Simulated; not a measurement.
**Predicting a coupling of Li2MnN2 from a short series in isotropic strain**

One exchange coupling of Li2MnN2 was computed for several values of isotropic strain. Fit a simple law to all rows but one, and predict the row left out.

Main program and level: unnamed code; LDA with U = 4 eV on Mn d; plane-wave spin-polarised DFT, collinear, default PAW files, exchange couplings from one run's states.

### Step 1. Starting point

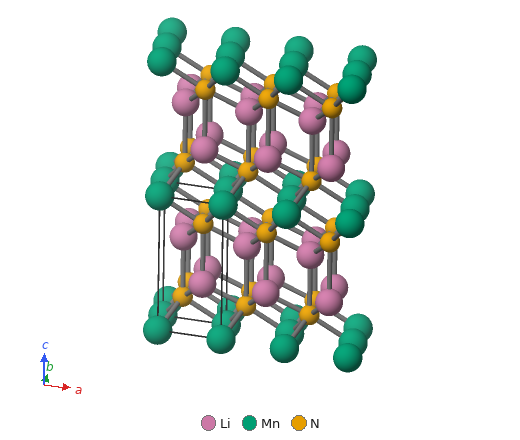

The cell as given, slightly off an axis (lithium pink, manganese teal, nitrogen orange). 3×2×2 cells are drawn. Bonds to atoms that aren't drawn are left out. Some periodic images of atoms are drawn too.

As a file:

```cif
data_structure
_symmetry_space_group_name_H-M 'P-3m1'
_symmetry_Int_Tables_number 164
_cell_length_a 3.0263
_cell_length_b 3.0263
_cell_length_c 5.4232
_cell_angle_alpha 90.000
_cell_angle_beta 90.000
_cell_angle_gamma 120.000
_cell_volume 43.01
loop_
_atom_site_label
_atom_site_type_symbol
_atom_site_symmetry_multiplicity
_atom_site_Wyckoff_symbol
_atom_site_fract_x
_atom_site_fract_y
_atom_site_fract_z
_atom_site_occupancy
Li1 Li 2 d 0.66667 0.33333 0.35374 1
Mn1 Mn 1 a 0.00000 0.00000 0.00000 1
N1 N 2 d 0.66667 0.33333 0.80068 1
```

### Step 2. The reference run

Input file input.yaml:

```yaml
crystal:
  lattice:
    - [3.0263108743, 0.0, 0.0]
    - [-1.5131554371, 2.6208620969, 0.0]
    - [0.0, 0.0, 5.4232150044]
  atoms:
    - { symbol: Li, position: [0.66666667, 0.33333333, 0.353737] }
    - { symbol: Li, position: [0.33333333, 0.66666667, 0.646263] }
    - { symbol: Mn, position: [0.0, 0.0, 0.0], spin: 3.0 }
    - { symbol: "N", position: [0.66666667, 0.33333333, 0.800681] }
    - { symbol: "N", position: [0.33333333, 0.66666667, 0.199319] }
magnetization:
  spin_polarized: true
kpoints:
  mp_grid: { grid: [10, 10, 6] }
  band_path:
    path:
      - [0.0, 0.0, 0.0]
      - [0.5, 0.0, 0.0]
      - [0.3333333333, 0.3333333333, 0.0]
      - [0.0, 0.0, 0.0]
      - [0.0, 0.0, 0.5]
      - [0.5, 0.0, 0.5]
      - [0.3333333333, 0.3333333333, 0.5]
    npoints: 11
hamiltonian:
  xc: lda
  hubbard:
    sites: [{ species: Mn, l: d, u_eff: 4.0, starting_ns: occupation_matrices }]
    projectors: ortho-atomic
scf:
  occupations: { method: fermi_dirac, width: 0.05 }
  lower_state_search: "off"
output:
  write_bands: true
  eigenstates:
    nscf_kmesh: { grid: [10, 10, 6] }
    top_band: c32
    exchange_couplings: { magnetic: [{ species: Mn }] }
checkpoint:
  read: ground.run
```

The run is started by

```sh
> dft run input.yaml --threads 4 --pin off --max-ram 8192MiB --backend cpu --events-out ev --progress --plain --runs-dir out
```

Numbers of over 12 decimals in the logs are rounded to 6 here.

Output:

```text
[...]
k-point 0 ↑: bands = [... 12 lower, 5.1011, 6.7422, 8.9240, 9.1160, 9.1160, 11.3738, 11.3738, 13.3598, ... 2 higher]
  k-point 1 ↑: bands = [... 12 lower, 5.1001, 6.7626, 8.6719, 9.0907, 9.0907, 11.4089, 11.4089, 13.5702, ... 2 higher]
  k-point 2 ↑: bands = [... 12 lower, 5.0981, 6.8256, 8.1719, 9.0424, 9.0424, 11.4774, 11.4774, 13.9604, ... 2 higher]
  k-point 71 ↓: bands = [... 12 lower, 6.7735, 6.8146, 11.6249, 12.0307, 12.0788, 13.0618, 13.1017, 15.0433, ... 2 higher]
Occupation matrices written to <dir>
[key lines of the parts left out:]
SCF converged after 13 iterations
Magnetization: 3.0000 μB (17.0000 up, 14.0000 down)
Free energy (F): -4992.202852 eV
Fermi energy:    9.507586 eV
```

Wall time 76 s (4 threads of Arm Neoverse V1, shared host); peak memory 0.92 GiB.

The state is ferromagnetic, the couplings are taken by the formula for constrained moments, and E = −Σ J_ij e_i·e_j over ordered pairs of unit vectors. The series follows the Mn–Mn pairs at 3.03 Å that are the strongest in this run. The other runs scale the cell and the atoms with it by 1 + ε, without relaxing, and converge the same order anew.

### Step 3. The series

| strain ε (%) | J (meV) | mean-field temperature (K) | largest moment (μB) | cheapest rotation on the mesh | gap |
| --- | --- | --- | --- | --- | --- |
| -4 | 6.454 | 224 | 2.70 | negative | open |
| -2 | ? | ? | ? | ? | ? |
| 0 | 8.986 | 368 | 2.96 | not negative | open |
| +2 | 10.26 | 453 | 3.11 | not negative | open |
| +4 | 11.63 | 549 | 3.26 | not negative | open |

The cheapest rotation is the lowest energy of a small turn of the moments; a negative one marks a state that is not the lowest by its couplings. Wanted: J at strain ε = -2 %.

### Step 4. The fit

J is a net of several terms, and no law is assured; as a first guess try a power of the distance, |J| ∝ d^(−n), a straight line of ln|J| against ln(1 + ε): ln|J| = a + b ln(1 + ε), with n = −b.

| x = ln(1 + ε) | y = ln\|J\| | x − x̄ | y − ȳ | fit |
| --- | --- | --- | --- | --- |
| -0.04082 | 1.865 | -0.0454 | -0.346 | 1.875 |
| 0 | 2.196 | -0.00455 | -0.0149 | 2.177 |
| 0.01980 | 2.328 | 0.0153 | 0.118 | 2.323 |
| 0.03922 | 2.454 | 0.0347 | 0.243 | 2.467 |

With x̄ = 0.004550 and ȳ = 2.211, least squares gives b = Σ(x − x̄)(y − ȳ)/Σ(x − x̄)² = 7.394 and a = ȳ − b x̄ = 2.177. At x = -0.02020 the line gives y = 2.028, so J = 7.60 meV.

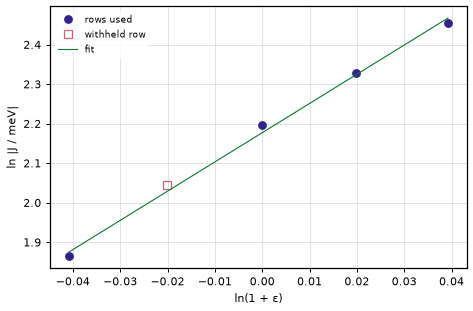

The straight-line fit, with the withheld run beside it.

### Step 5. What came out

| Quantity | Value |
| --- | --- |
| J predicted by the fit | 7.60 meV |
| J of the withheld run | 7.74 meV |
| mean-field temperature of the withheld run | 289 K |
| largest moment of the withheld run | 2.83 μB |
| its cheapest rotation and gap | negative, open |

**Reading.** The fit predicts 7.60 meV, and the withheld run gave 7.74 meV: a miss of 1.8 %. The line holds the rows used within 2 % of J. The mean exponent is n = -7.4; between neighbouring rows it runs from -8.1 to -6.5. This coupling grows as the lattice expands, against what falling overlap alone would give. In 2 of the 5 runs the program gave no Tyablikov temperature (state not lowest). Where the cheapest rotation is negative the state is not the lowest by its own couplings, or nearly so, and the mean-field temperature can be that of another order; the fit is made on J alone.

**Limits.** Computed site moments are counted inside spheres whose size follows the cell. Atoms were strained with the cell and not relaxed. Temperatures are mean-field values for classical spins, which lie above the model's own transition. Against total energies, these couplings put the other orders at 0.42 meV («antiferro q=(0,0,1/2) +−», self-consistent 0.45), 73 meV («antiferro q=(0,1/2,1/2) +−», self-consistent 74) and 73 meV («antiferro q=(0,1/2,0) +−», self-consistent 74) a magnetic atom above «ferro +» (free energies at a smearing of 0.05 eV; pairs out to 11.3 Å, the last 1 Å of which moves the sums by up to 0.036 meV; q in fractions of the reciprocal vectors of the smallest cell). The cell is a computed entry of a database, at its computed volume; whether it is the phase that this substance takes at low temperature was not checked, so the results belong to this structure alone. Left out of this account: 1 Monte Carlo run that failed a check (kept pairs that miss the full mean field or do not join the spins in all directions, a cold end out of equilibrium, or a doubtful anisotropy). The program's own search for lower states was off in the run that this rests on.

[Logs and program files are shortened in this print: banners, set-up blocks, solver, clock and traceback lines can be left out without a mark of their own.]

[Logs are printed without paths, hosts, clocks, repeated set-up lines and the standing remarks that a program may print on its own settings, such as how far it seeks lower states.]

[Hosts, paths, dates, database ids (printed as entryN), source tags and the programs' standing remarks are cut or masked in the printed files.]

[Where a cell is said to come from a database of computed structures, the database is the Materials Project.]
